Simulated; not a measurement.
# BN: X-ray emission and the states behind it

BN (space group P6₃/mmc, No. 194); a = 2.498 Å and c = 6.636 Å. Computed with PBEsol (a plane-wave cutoff of 420 eV and 12 × 12 × 4 k-points); the density of states was taken on 18 × 18 × 6 k-points. Each emission line was made from the density of states around the emitting atom, broadened by 0.8 eV (Gaussian, full width) and by the core hole's lifetime, without transition matrix elements; energies count from the valence-band top, not from the core level.

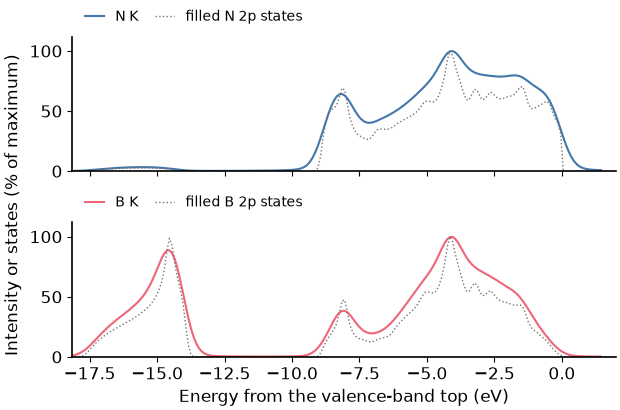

Maxima of at least 15 % of a line's height: N K at −8.2 eV (64 %), −4.1 eV (100 %) and −1.8 eV (80 %); B K at −14.6 eV (89 %), −8.1 eV (38 %) and −4.1 eV (100 %). Each line shows only some of the states around its own atom: N K the p states of N; B K the p states of B.

The run (SCF, fields at the nuclei and DOS, PBEsol, BN, 4 atoms, k-mesh 12×12×4, cutoff 420 eV, dense mesh 18×18×6) took 2.5 s on 4 threads of Intel Xeon Platinum 8488C (Sapphire Rapids), shared host.
